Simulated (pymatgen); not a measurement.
# Powder pattern of HoB₂C₂

HoB₂C₂ is tetragonal, space group P4/mbm (No. 127). The neutron powder pattern was calculated from the crystal structure from 5° to 80° for neutrons of 1.909 Å (kinematic theory, the nuclei alone scatter, the atoms at rest). Lines under 0.5 % of the strongest are left out. Each line is drawn as a peak 0.22° wide.

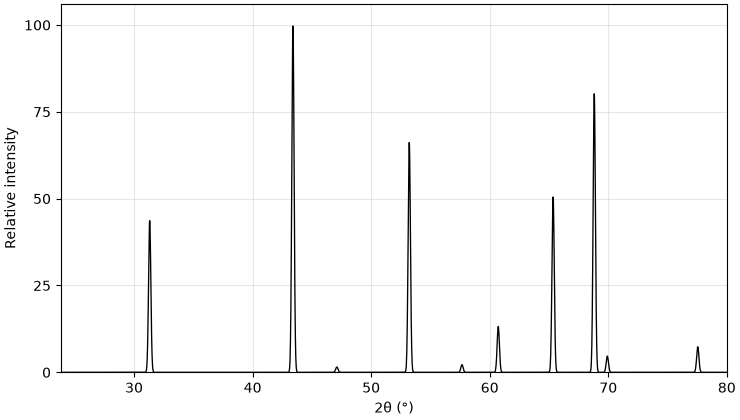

## Questions

1. (310) stands at 68.82° and (002) at 65.35°. What are a and c of this tetragonal cell?
2. Where would the line at 31.32° stand with neutrons of 2.4 Å?
3. What d belongs to the highest line, at 2θ = 43.40°?
4. How many lines reach a fifth of the strongest?

## Answers

1. (310) gives a = d√(h² + k²) = 1.689 × 3.162 = 5.34 Å; (002) gives c = 2d = 2 × 1.768 = 3.54 Å.
2. The spacing stays at 3.536 Å, so sin θ = 2.4 / (2 × 3.536) = 0.3394 and 2θ = 39.7°.
3. d = λ / (2 sin θ) = 1.9090 / (2 × sin 21.700°) = 2.581 Å; the planes are (111).
4. Five: at 31.3°, 43.4°, 53.2°, 65.3° and 68.8°.

The run (pymatgen, neutron powder pattern, HoB2C2) took 1.4 s on 1 thread of Intel Xeon 6975P-C (Granite Rapids), shared host.
